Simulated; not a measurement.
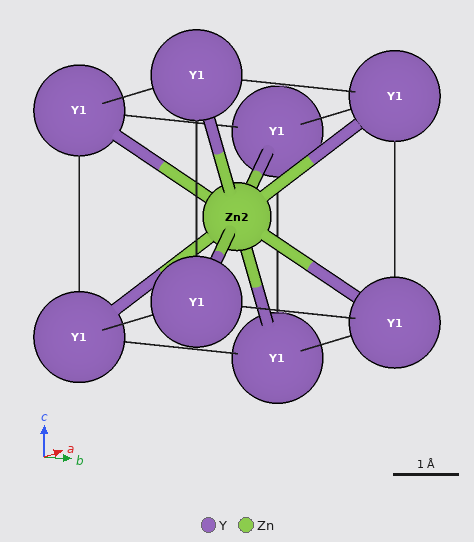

*The structure as given in the input (ball-and-stick view of the cell of the calculation, seen at an oblique angle; atoms are numbered from 1 in the order of the input). An atom can appear more than once, as a periodic image.*

**Elastic-constant calculation of YZn**

YZn (Pm-3m, 2 atoms in the cell), computed with DFT, r2SCAN, PAW with the program's default frozen-core files, scalar-relativistic; elastic constants from stresses of strained cells, no spin polarisation.

The structure derives from an entry of the Crystallography Open Database. It belongs to a series of runs on one base structure; here: ions clamped, PAW files. Figures and captions count atoms from 1; the log counts them from 0 in places.

### The input
```yaml
crystal:
  lattice:
    - [3.56459282248, 0.0, 0.0]
    - [0.0, 3.56459282248, 0.0]
    - [0.0, 0.0, 3.56459282248]
  atoms:
    - { symbol: "Y", position: [0.0, 0.0, 0.0] }
    - { symbol: Zn, position: [0.5, 0.5, 0.5] }
kpoints:
  mp_grid: { grid: [12, 12, 12] }
scf:
  occupations: { method: fermi_dirac, width: 0.1 }
hamiltonian:
  xc: r2scan
  pseudopotentials: { kind: paw }
elastic:
  mode: clamped_ion
  stencil: two_point
  amplitude: 0.008
```

Run on 1 thread of Arm Neoverse N1, 24 GiB of memory available, shared host.

Launch command:
```bash
dft run input.yaml --threads 1 --pin off --max-ram 2560MiB --backend cpu --events-out ev --progress --plain --runs-dir out
```

### What the program printed
```
Engine: dft, aarch64-unknown-linux-gnu
Pseudopotentials: kind: paw
Pseudopotential: Y, paw, valence charge 11, recommended cutoff 500 eV (meta_gga), Y.paw
Pseudopotential: Zn, paw, valence charge 12, recommended cutoff 500 eV (meta_gga), Zn.paw
Functional definition: r2SCAN
  parameter k0 = 0.174
  parameter k1 = 0.065
  parameter a1 = 4.9479
  exchange = r2scan_x(k0 = k0, k1 = k1, a1 = a1)
  correlation = r2scan_c
Crystal: 2 atoms, lattice volume = 45.293 Å³
Basis set: ecut = 500 eV, 1189 PW (Γ), exchange–correlation on 108×108×108 points (64 copies of the dense FFT grid, shifted against one another)
Bands: 16, of which v1, the nominal top of the filled ones, is band 12 counted from 1 (11 counted from 0)
Symmetry: 48 space group operations
Space group: Pm-3m (ITA 221), of the structure as read, at distance tolerance 3.6e-5 Å
k-points: 84 of 1728
Non-local potential: Y, projectors of the file, l = 0: 3, l = 1: 2, l = 2: 2, l = 3: 1
Non-local potential: Zn, projectors of the file, l = 0: 2, l = 1: 2, l = 2: 3, l = 3: 1
PAW form: soft (Blöchl's): semilocal exchange-correlation on the pseudo side does not see the compensation charge
PAW frozen core: Y, regenerated for the run's functional (the file was generated under x = pbe(κ = 0.804, μ = 0.2195149727645171), c = pbe(β = 0.06672455060314922))
PAW frozen core: Zn, regenerated for the run's functional (the file was generated under x = pbe(κ = 0.804, μ = 0.2195149727645171), c = pbe(β = 0.06672455060314922))
PAW one-centre angular grid: Y, 590 points (default); XC on 160 Gauss nodes
PAW one-centre angular grid: Zn, 590 points (default); XC on 261 of its mesh's 2673 points in the sphere
Initial density: superposition of atomic densities (neutral atoms: chi_scale 0, normalization atom), corrected by the library's trained network
Initial wavefunctions: pseudopotential atomic-orbital guess
Functional: x = r2scan, c = r2scan; τ floored in thin density (d = 2e-4 eV/Å³)
SCF iter   1: F=—  HF=-7186.202777 eV  |F-HF|=—  |Δ(HF+E_count)|=         —  Δρ=1.31e-2  dr2=6.49e-2  dr2_τ=3.70e-3  ethr=1.77e-3  ⟨swp⟩=5.2  Hψ=6585  notcnv=0
preconditioner: auto → none  [metal: Δε(μ)=0.018 eV  Ē_g=13.926 eV  σ=0.100 eV  W_gap=0.04  n_scr=6 (ndim 8)  ℏωp=25.3 eV  f_vac=0.000  D(μ)=1.64/eV (n_scr^D=18)  sad-step TF]
SCF iter   2: F=—  HF=-7186.223904 eV  |F-HF|=—  |Δ(HF+E_count)|=   2.11e-2  Δρ=3.84e-3  dr2=1.10e-2  dr2_τ=3.48e-4  ethr=2.82e-4  ⟨swp⟩=2.0  Hψ=3024  notcnv=0
SCF iter   3: F=—  HF=-7186.218486 eV  |F-HF|=—  |Δ(HF+E_count)|=   5.42e-3  Δρ=1.79e-3  dr2=7.33e-4  dr2_τ=2.90e-4  ethr=4.77e-5  ⟨swp⟩=2.1  Hψ=2051  notcnv=0
SCF iter   4: F=—  HF=-7186.218625 eV  |F-HF|=—  |Δ(HF+E_count)|=   1.40e-4  Δρ=7.11e-4  dr2=9.56e-5  dr2_τ=1.30e-5  ethr=3.19e-6  ⟨swp⟩=2.6  Hψ=2305  notcnv=0
SCF iter   5: F=—  HF=-7186.218681 eV  |F-HF|=—  |Δ(HF+E_count)|=   5.57e-5  Δρ=1.15e-4  dr2=3.29e-6  dr2_τ=2.83e-7  ethr=4.16e-7  ⟨swp⟩=2.3  Hψ=2115  notcnv=0
SCF iter   6: F=—  HF=-7186.218684 eV  |F-HF|=—  |Δ(HF+E_count)|=   3.34e-6  Δρ=1.08e-5  dr2=3.49e-8  dr2_τ=8.02e-9  ethr=1.43e-8  ⟨swp⟩=2.4  Hψ=1941  notcnv=0
SCF iter   7: F=—  HF=-7186.218684 eV  |F-HF|=—  |Δ(HF+E_count)|=   3.61e-7  Δρ=3.29e-6  dr2=2.32e-9  dr2_τ=4.40e-10  ethr=1.52e-10  ⟨swp⟩=2.6  Hψ=2335  notcnv=0
SCF iter   8: F=—  HF=-7186.218684 eV  |F-HF|=—  |Δ(HF+E_count)|=  3.23e-10  Δρ=3.36e-7  dr2=6.17e-11  dr2_τ=1.39e-12  ethr=1.01e-11  ⟨swp⟩=2.9  Hψ=2635  notcnv=0
SCF iter   9: F=—  HF=-7186.218684 eV  |F-HF|=—  |Δ(HF+E_count)|=  3.64e-12  Δρ=2.33e-8  dr2=3.56e-13  dr2_τ=2.77e-15  ethr=2.68e-13 (applied; sched 1.00e-12)  ⟨swp⟩=2.0  Hψ=1974  notcnv=0
SCF iter  10: F=-7186.218684 eV  HF=-7186.218684 eV  |F-HF|=9.09e-13  |Δ(HF+E_count)|=    0.00e0  Δρ=4.22e-9  dr2=4.14e-15  dr2_τ=7.49e-16  ethr=1.00e-12  ⟨swp⟩=4.1  Hψ=4567  notcnv=0
SCF 1 converged in 10 iterations: F = -7186.218684 eV  dr2 = 4.14e-15
  greatest PAW one-centre occupation: 0.996 electrons in one spin orbital (limit 2), on the Y atom at site 0 (counted from 0), in its partial waves of l = 0
Initial density: handed on by an earlier stage of this run
Initial wavefunctions: those handed on with the density
iter 1 solved again at ethr=1.00e-12 eV; its pass at ethr=3.10e-3 eV (dr2=7.61e-15 eV) is discarded
SCF iter   1: F=—  HF=-7186.218684 eV  |F-HF|=—  |Δ(HF+E_count)|=         —  Δρ=4.15e-9  dr2=3.87e-15  dr2_τ=7.84e-16  ethr=1.00e-12  ⟨swp⟩=1.8  Hψ=6887  notcnv=0
preconditioner: auto → none  [metal: Δε(μ)=0.023 eV  Ē_g=13.717 eV  σ=0.100 eV  W_gap=0.06  n_scr=6 (ndim 8)  ℏωp=25.3 eV  f_vac=0.000  D(μ)=1.69/eV (n_scr^D=18)]
SCF iter   2: F=-7186.218684 eV  HF=-7186.218684 eV  |F-HF|=9.09e-13  |Δ(HF+E_count)|=  9.09e-13  Δρ=1.02e-9  dr2=1.94e-16  dr2_τ=3.56e-17  ethr=1.00e-12  ⟨swp⟩=4.3  Hψ=4616  notcnv=0
SCF 2 converged in 2 iterations: F = -7186.218684 eV  dr2 = 1.94e-16
Crystal: 2 atoms, lattice volume = 44.931 Å³
Basis set: ecut = 500 eV, 1157 PW (Γ), exchange–correlation on 108×108×108 points (64 copies of the dense FFT grid, shifted against one another)
Symmetry: 16 space group operations
k-points: 196 of 1728
iter 1 solved again at ethr=1.45e-6 eV; its pass at ethr=3.10e-3 eV (dr2=3.34e-4 eV) is discarded
SCF iter   1: F=—  HF=-7186.215735 eV  |F-HF|=—  |Δ(HF+E_count)|=         —  Δρ=8.83e-4  dr2=3.48e-4  dr2_τ=9.21e-4  ethr=1.45e-6  ⟨swp⟩=2.0  Hψ=19773  notcnv=0
preconditioner: auto → none  [metal: Δε(μ)=0.009 eV  Ē_g=13.725 eV  σ=0.100 eV  W_gap=0.02  n_scr=6 (ndim 8)  ℏωp=25.4 eV  f_vac=0.000  D(μ)=1.70/eV (n_scr^D=18)]
SCF iter   2: F=—  HF=-7186.217784 eV  |F-HF|=—  |Δ(HF+E_count)|=   2.05e-3  Δρ=5.00e-4  dr2=7.34e-5  dr2_τ=3.08e-6  ethr=1.45e-6  ⟨swp⟩=2.0  Hψ=5446  notcnv=0
SCF iter   3: F=—  HF=-7186.217754 eV  |F-HF|=—  |Δ(HF+E_count)|=   3.04e-5  Δρ=1.67e-4  dr2=1.24e-5  dr2_τ=3.14e-7  ethr=3.19e-7  ⟨swp⟩=2.0  Hψ=4562  notcnv=0
SCF iter   4: F=—  HF=-7186.217756 eV  |F-HF|=—  |Δ(HF+E_count)|=   2.37e-6  Δρ=6.26e-5  dr2=1.47e-6  dr2_τ=6.40e-8  ethr=5.40e-8  ⟨swp⟩=2.1  Hψ=4579  notcnv=0
SCF iter   5: F=—  HF=-7186.217758 eV  |F-HF|=—  |Δ(HF+E_count)|=   1.77e-6  Δρ=2.25e-5  dr2=1.99e-7  dr2_τ=8.11e-9  ethr=6.40e-9  ⟨swp⟩=2.4  Hψ=5053  notcnv=0
SCF iter   6: F=—  HF=-7186.217758 eV  |F-HF|=—  |Δ(HF+E_count)|=   1.49e-7  Δρ=6.88e-6  dr2=2.29e-8  dr2_τ=1.12e-9  ethr=8.63e-10  ⟨swp⟩=2.0  Hψ=5038  notcnv=0
SCF iter   7: F=—  HF=-7186.217758 eV  |F-HF|=—  |Δ(HF+E_count)|=   1.68e-8  Δρ=1.42e-6  dr2=1.12e-9  dr2_τ=6.21e-11  ethr=9.97e-11  ⟨swp⟩=2.0  Hψ=5150  notcnv=0
SCF iter   8: F=—  HF=-7186.217758 eV  |F-HF|=—  |Δ(HF+E_count)|=  4.36e-10  Δρ=2.54e-7  dr2=3.30e-11  dr2_τ=1.24e-12  ethr=4.85e-12  ⟨swp⟩=2.0  Hψ=5115  notcnv=0
SCF iter   9: F=—  HF=-7186.217758 eV  |F-HF|=—  |Δ(HF+E_count)|=  1.27e-11  Δρ=4.51e-8  dr2=9.13e-13  dr2_τ=4.18e-14  ethr=1.44e-13 (applied; sched 1.00e-12)  ⟨swp⟩=2.7  Hψ=5392  notcnv=0
SCF iter  10: F=-7186.217758 eV  HF=-7186.217758 eV  |F-HF|=3.64e-12  |Δ(HF+E_count)|=  9.09e-13  Δρ=4.17e-9  dr2=6.39e-15  dr2_τ=7.20e-16  ethr=1.00e-12  ⟨swp⟩=4.2  Hψ=10866  notcnv=0
SCF 3 converged in 10 iterations: F = -7186.217758 eV  dr2 = 6.39e-15
Crystal: 2 atoms, lattice volume = 45.655 Å³
iter 1 solved again at ethr=2.01e-9 eV; its pass at ethr=3.10e-3 eV (dr2=4.61e-7 eV) is discarded
SCF iter   1: F=—  HF=-7186.217732 eV  |F-HF|=—  |Δ(HF+E_count)|=         —  Δρ=1.10e-4  dr2=4.63e-7  dr2_τ=3.36e-7  ethr=2.01e-9  ⟨swp⟩=2.0  Hψ=17678  notcnv=0
preconditioner: auto → none  [metal: Δε(μ)=0.003 eV  Ē_g=13.691 eV  σ=0.100 eV  W_gap=0.01  n_scr=6 (ndim 8)  ℏωp=25.2 eV  f_vac=0.000  D(μ)=1.69/eV (n_scr^D=18)]
SCF iter   2: F=—  HF=-7186.217769 eV  |F-HF|=—  |Δ(HF+E_count)|=   3.78e-5  Δρ=5.57e-5  dr2=1.15e-7  dr2_τ=3.21e-7  ethr=2.01e-9  ⟨swp⟩=2.0  Hψ=5211  notcnv=0
SCF iter   3: F=—  HF=-7186.217776 eV  |F-HF|=—  |Δ(HF+E_count)|=   6.69e-6  Δρ=3.65e-5  dr2=3.02e-8  dr2_τ=1.40e-7  ethr=5.02e-10  ⟨swp⟩=2.0  Hψ=4625  notcnv=0
SCF iter   4: F=—  HF=-7186.217781 eV  |F-HF|=—  |Δ(HF+E_count)|=   4.49e-6  Δρ=1.57e-5  dr2=8.71e-9  dr2_τ=2.46e-8  ethr=1.31e-10  ⟨swp⟩=2.0  Hψ=5254  notcnv=0
SCF iter   5: F=—  HF=-7186.217782 eV  |F-HF|=—  |Δ(HF+E_count)|=   9.63e-7  Δρ=6.58e-7  dr2=1.33e-10  dr2_τ=8.31e-12  ethr=3.79e-11  ⟨swp⟩=2.0  Hψ=5297  notcnv=0
SCF iter   6: F=—  HF=-7186.217782 eV  |F-HF|=—  |Δ(HF+E_count)|=  2.53e-10  Δρ=2.40e-7  dr2=1.37e-11  dr2_τ=3.86e-12  ethr=5.80e-13 (applied; sched 1.00e-12)  ⟨swp⟩=2.0  Hψ=5314  notcnv=0
SCF iter   7: F=—  HF=-7186.217782 eV  |F-HF|=—  |Δ(HF+E_count)|=  1.38e-10  Δρ=5.25e-8  dr2=1.23e-12  dr2_τ=1.14e-13  ethr=5.96e-14 (applied; sched 1.00e-12)  ⟨swp⟩=2.0  Hψ=5171  notcnv=0
SCF iter   8: F=-7186.217782 eV  HF=-7186.217782 eV  |F-HF|=2.73e-12  |Δ(HF+E_count)|=  5.46e-12  Δρ=1.26e-8  dr2=8.58e-14  dr2_τ=6.17e-15  ethr=1.00e-12  ⟨swp⟩=2.9  Hψ=12044  notcnv=0
SCF 4 converged in 8 iterations: F = -7186.217782 eV  dr2 = 8.58e-14
Crystal: 2 atoms, lattice volume = 45.292 Å³
Basis set: ecut = 500 eV, 1181 PW (Γ), exchange–correlation on 108×108×108 points (64 copies of the dense FFT grid, shifted against one another)
Symmetry: 8 space group operations
k-points: 301 of 1728
iter 1 solved again at ethr=6.51e-8 eV; its pass at ethr=3.10e-3 eV (dr2=1.50e-5 eV) is discarded
SCF iter   1: F=—  HF=-7186.217602 eV  |F-HF|=—  |Δ(HF+E_count)|=         —  Δρ=2.34e-4  dr2=2.12e-5  dr2_τ=2.90e-4  ethr=6.51e-8  ⟨swp⟩=3.0  Hψ=31205  notcnv=0
preconditioner: auto → none  [metal: Δε(μ)=0.008 eV  Ē_g=13.715 eV  σ=0.100 eV  W_gap=0.02  n_scr=6 (ndim 8)  ℏωp=25.3 eV  f_vac=0.000  D(μ)=1.69/eV (n_scr^D=18)]
SCF iter   2: F=—  HF=-7186.218228 eV  |F-HF|=—  |Δ(HF+E_count)|=   6.26e-4  Δρ=9.59e-5  dr2=2.63e-6  dr2_τ=5.09e-7  ethr=6.51e-8  ⟨swp⟩=2.1  Hψ=8481  notcnv=0
SCF iter   3: F=—  HF=-7186.218231 eV  |F-HF|=—  |Δ(HF+E_count)|=   3.23e-6  Δρ=5.74e-5  dr2=8.93e-7  dr2_τ=6.23e-8  ethr=1.15e-8  ⟨swp⟩=1.0  Hψ=4816  notcnv=0
SCF iter   4: F=—  HF=-7186.218233 eV  |F-HF|=—  |Δ(HF+E_count)|=   1.74e-6  Δρ=4.23e-6  dr2=7.24e-9  dr2_τ=2.16e-10  ethr=3.88e-9  ⟨swp⟩=2.0  Hψ=8005  notcnv=0
SCF iter   5: F=—  HF=-7186.218233 eV  |F-HF|=—  |Δ(HF+E_count)|=   3.05e-9  Δρ=4.31e-6  dr2=7.04e-9  dr2_τ=1.34e-10  ethr=3.15e-11  ⟨swp⟩=2.0  Hψ=7214  notcnv=0
SCF iter   6: F=—  HF=-7186.218233 eV  |F-HF|=—  |Δ(HF+E_count)|=   2.41e-9  Δρ=1.05e-6  dr2=4.90e-10  dr2_τ=2.06e-11  ethr=3.06e-11  ⟨swp⟩=2.0  Hψ=7003  notcnv=0
SCF iter   7: F=—  HF=-7186.218233 eV  |F-HF|=—  |Δ(HF+E_count)|=  3.55e-11  Δρ=5.24e-7  dr2=1.32e-10  dr2_τ=5.14e-12  ethr=2.13e-12  ⟨swp⟩=2.3  Hψ=7151  notcnv=0
SCF iter   8: F=—  HF=-7186.218233 eV  |F-HF|=—  |Δ(HF+E_count)|=  3.82e-11  Δρ=2.07e-7  dr2=2.27e-11  dr2_τ=8.58e-13  ethr=5.75e-13 (applied; sched 1.00e-12)  ⟨swp⟩=1.0  Hψ=4816  notcnv=0
SCF iter   9: F=—  HF=-7186.218233 eV  |F-HF|=—  |Δ(HF+E_count)|=  1.00e-11  Δρ=7.02e-8  dr2=2.64e-12  dr2_τ=8.49e-14  ethr=9.85e-14 (applied; sched 1.00e-12)  ⟨swp⟩=1.8  Hψ=7421  notcnv=0
SCF iter  10: F=-7186.218233 eV  HF=-7186.218233 eV  |F-HF|=9.09e-13  |Δ(HF+E_count)|=  3.64e-12  Δρ=4.28e-9  dr2=9.27e-15  dr2_τ=1.05e-15  ethr=1.00e-12  ⟨swp⟩=3.0  Hψ=19300  notcnv=0
SCF 5 converged in 10 iterations: F = -7186.218233 eV  dr2 = 9.27e-15
iter 1 solved again at ethr=7.01e-10 eV; its pass at ethr=3.10e-3 eV (dr2=1.61e-7 eV) is discarded
SCF iter   1: F=—  HF=-7186.218219 eV  |F-HF|=—  |Δ(HF+E_count)|=         —  Δρ=6.10e-5  dr2=1.57e-7  dr2_τ=2.65e-8  ethr=7.01e-10  ⟨swp⟩=2.0  Hψ=27125  notcnv=0
preconditioner: auto → none  [metal: Δε(μ)=0.011 eV  Ē_g=13.714 eV  σ=0.100 eV  W_gap=0.03  n_scr=6 (ndim 8)  ℏωp=25.3 eV  f_vac=0.000  D(μ)=1.69/eV (n_scr^D=18)]
SCF iter   2: F=—  HF=-7186.218229 eV  |F-HF|=—  |Δ(HF+E_count)|=   1.07e-5  Δρ=3.02e-5  dr2=2.94e-8  dr2_τ=1.15e-7  ethr=6.84e-10  ⟨swp⟩=2.7  Hψ=8431  notcnv=0
SCF iter   3: F=—  HF=-7186.218233 eV  |F-HF|=—  |Δ(HF+E_count)|=   3.54e-6  Δρ=1.05e-5  dr2=1.93e-8  dr2_τ=7.22e-9  ethr=1.28e-10  ⟨swp⟩=2.0  Hψ=8000  notcnv=0
SCF iter   4: F=—  HF=-7186.218233 eV  |F-HF|=—  |Δ(HF+E_count)|=   2.00e-7  Δρ=2.47e-6  dr2=4.44e-10  dr2_τ=6.99e-10  ethr=8.39e-11  ⟨swp⟩=2.0  Hψ=7107  notcnv=0
SCF iter   5: F=—  HF=-7186.218233 eV  |F-HF|=—  |Δ(HF+E_count)|=   2.29e-8  Δρ=4.40e-7  dr2=3.16e-11  dr2_τ=1.13e-11  ethr=1.93e-12  ⟨swp⟩=2.0  Hψ=8127  notcnv=0
SCF iter   6: F=—  HF=-7186.218233 eV  |F-HF|=—  |Δ(HF+E_count)|=  2.80e-10  Δρ=1.49e-7  dr2=2.04e-12  dr2_τ=2.40e-12  ethr=1.37e-13 (applied; sched 1.00e-12)  ⟨swp⟩=2.0  Hψ=7847  notcnv=0
SCF iter   7: F=—  HF=-7186.218233 eV  |F-HF|=—  |Δ(HF+E_count)|=  7.19e-11  Δρ=3.90e-8  dr2=5.58e-14  dr2_τ=1.80e-13  ethr=1.00e-12  ⟨swp⟩=3.1  Hψ=21090  notcnv=0
SCF iter   8: F=-7186.218233 eV  HF=-7186.218233 eV  |F-HF|=9.09e-13  |Δ(HF+E_count)|=  7.28e-12  Δρ=2.53e-9  dr2=2.84e-15  dr2_τ=1.82e-16  ethr=1.00e-12  ⟨swp⟩=4.0  Hψ=14504  notcnv=0
SCF 6 converged in 8 iterations: F = -7186.218233 eV  dr2 = 2.84e-15
SCF converged after 2 iterations
Free energy (F): -7186.218684 eV
Harris-Foulkes:  -7186.218684 eV  (|F-HF|=9.09e-13)
Internal energy: -7186.164018 eV  (E = F + TS)
E sigma→0 (E₀):  -7186.191351 eV
Entropy (-TS):   -0.054666 eV (-27.333 meV/atom)
Fermi energy:    10.467100 eV
--- Per-component energies (eV) ---
  E_band       = -74.672948
  E_kinetic    = 435.231591
  E_local      = -2254.998667  (includes V_loc(G=0)·N_el)
  E_nonlocal   = 660.783366
  E_hartree    = 897.936589
  E_xc         = -292.986447
  E_vxc        = -277.487902  (∫ρ·V_xc dr)
  E_paw        = -4685.509055  (= ΣΔE_a)
  E_vpaw       = -449.550076  (= ΣTr[D̂ρ^β])
  E_aug_tail   = -0.000066  (compensation charges beyond the density's cutoff)
  E_vtau       = 15.475629  (kinetic-family band-sum trace: ∫τ·v_τ [+ j·A + Jᵃ·Aᵃ] dr)
  E_ewald      = -1946.284757
  E_core_change = -0.336572  (= ΣΔE_core)
  E_smearing   = -0.054666  (= −TS)
  E_closure    = -0.000000  (closes the sum)
  Σ components = -7186.218684   (vs F -7186.218684, Δ=0.00e0)
--- Forces (eV/Å), atoms counted from 1 ---
  atom   1  Y      0.00000000     0.00000000     0.00000000
  atom   2  Zn     0.00000000     0.00000000    -0.00000000
  max |Σ_I F_I| component: 3.19e-29 eV/Å
--- Stress (GPa, compression-positive) ---
        0.000020       0.000000       0.000000
        0.000000       0.000020       0.000000
        0.000000       0.000000       0.000020
  P = ⅓ Tr σ = 0.0000 GPa (0.000 kbar)
--- Band table (eV; the first three rows and the last of 84) ---
  k-point 0: bands = ["-33.8659", "-13.0534", "-13.0534", "-13.0534", "3.0200", "3.1155", "3.1155", "3.3419", "3.3419", "3.3419", "10.5462", "10.5462", "15.0395", "15.0395", "15.0395", "15.3605"]
  k-point 1: bands = ["-33.8642", "-13.0779", "-13.0512", "-13.0512", "3.1166", "3.1202", "3.1403", "3.3395", "3.3395", "3.3433", "10.5096", "10.5756", "14.3077", "14.3077", "15.0374", "15.0480"]
  k-point 2: bands = ["-33.8595", "-13.1444", "-13.0455", "-13.0455", "3.1330", "3.1604", "3.3328", "3.3328", "3.3471", "3.4502", "10.2788", "10.6590", "13.5375", "13.5375", "14.5682", "15.0714"]
  k-point 83: bands = ["-33.7920", "-13.3029", "-13.3029", "-13.3029", "3.2355", "3.2355", "3.2355", "3.4771", "3.4771", "8.4224", "8.4224", "8.4224", "10.0543", "15.9635", "15.9635", "15.9635"]
--- Elastic constants: 2 strain directions × 2 members + reference (group order 48) ---
  dense FFT box of the reference and of every strained cell: 27×27×27
  strains applied: 11, 23; error gains: componentwise 1.00 (the most a stress slope's error grows in a printed constant), spectral 1.73 (1 for all six strains in a standard setting)
  C = ∂σ_k/∂η_j (tension-positive GPa; Voigt order 11 22 33 23 13 12):
       101.200     47.101     47.101     -0.000     -0.000     -0.000
        47.101    101.200     47.101     -0.000     -0.000     -0.000
        47.101     47.101    101.200     -0.000     -0.000     -0.000
        -0.000     -0.000     -0.000     50.025      0.000      0.000
         0.000      0.000     -0.000      0.000     50.025      0.000
        -0.000     -0.000     -0.000      0.000      0.000     50.025
  reference stress σ⁰ (GPa):     -0.000     -0.000     -0.000     -0.000     -0.000     -0.000
  C* (energy form; C + prestress term) asymmetry max|C*_kj − C*_jk| = 1.421e-14 GPa — a small one proves nothing (zero by symmetry where the batch's group is 432, −43m or m−3m); a large one is finite-difference/SCF noise where every solve meets its electron count
  moduli (Voigt/Reuss/Hill, GPa): K = 65.13/65.13/65.13   G = 40.83/37.34/39.09   E = 97.71   ν = 0.250
  mechanically stable: yes (min eigenvalue of sym C = 50.02 GPa)
  strain η (Voigt 11):  stress-route row diagonal C_11 = 101.20 GPa, energy-path curvature d²(F+E_count+ΔE)/dδ²/Ω₀ = 101.22 GPa
         δ    σ_11 (GPa)             F (eV)   n_scf  n_hpsi   n_pw
    -8.000e-3      -0.8247       -7186.2177579      10   74502   1161
     8.000e-3       0.7945       -7186.2177816       8   64126   1189
  strain η (Voigt 23):  stress-route row diagonal C_44 = 50.02 GPa, energy-path curvature d²(F+E_count+ΔE)/dδ²/Ω₀ = 50.04 GPa
         δ    σ_23 (GPa)             F (eV)   n_scf  n_hpsi   n_pw
    -8.000e-3      -0.4002       -7186.2182332      10  110840   1181
     8.000e-3       0.4002       -7186.2182332       8  107661   1181
```

### File elastic.tsv
```
# convention: tension-positive GPa; Voigt order 11 22 33 23 13 12; engineering shear strains; stresses and constants hold the Pulay correction, whose part of sigma0, of c and of each member's stress the lines and columns named pulay_correction_..._gpa give (of
# sigma0_gpa = -2.0299312694e-5 -2.0299312689e-5 -2.0299312680e-5 -0.0000000000e0 -0.0000000000e0 -0.0000000000e0
# pulay_correction_sigma0_gpa = -3.3316794001e-2 -3.3316794001e-2 -3.3316794001e-2 -0.0000000000e0 -0.0000000000e0 1.1309136636e-20
# c_energy_asymmetry_gpa = 1.4210854715e-14
# group_order = 48
# error_gain_componentwise = 1.0000000000e0	error_gain_spectral = 1.7320508076e0
# k_voigt_gpa = 6.5134297738e1	k_reuss_gpa = 6.5134297738e1	k_hill_gpa = 6.5134297738e1
# g_voigt_gpa = 4.0834528619e1	g_reuss_gpa = 3.7338760674e1	g_hill_gpa = 3.9086644647e1
# youngs_gpa = 9.7714083788e1	poisson = 2.4996766378e-1
# min_eigenvalue_gpa = 5.0024557015e1	stable = true
# k	c_k1_gpa	c_k2_gpa	c_k3_gpa	c_k4_gpa	c_k5_gpa	c_k6_gpa	c_energy_k1_gpa	c_energy_k2_gpa	c_energy_k3_gpa	c_energy_k4_gpa	c_energy_k5_gpa	c_energy_k6_gpa	pulay_correction_c_k1_gpa	pulay_correction_c_k2_gpa	pulay_correction_c_k3_gpa	pulay_correction_c_k4_gpa	pu
```

### Results in brief

- outcome: converged
- space group (tolerance 0.01 Å): Pm-3m (221)
- electrons treated: 23
- free energy: −7186.2187 eV
- Fermi energy: 10.467 eV
- pressure: 0.00 GPa
- largest force (length of the vector): under 0.001 eV/Å
- wall time: 3.7 min
- peak memory: 0.61 GiB
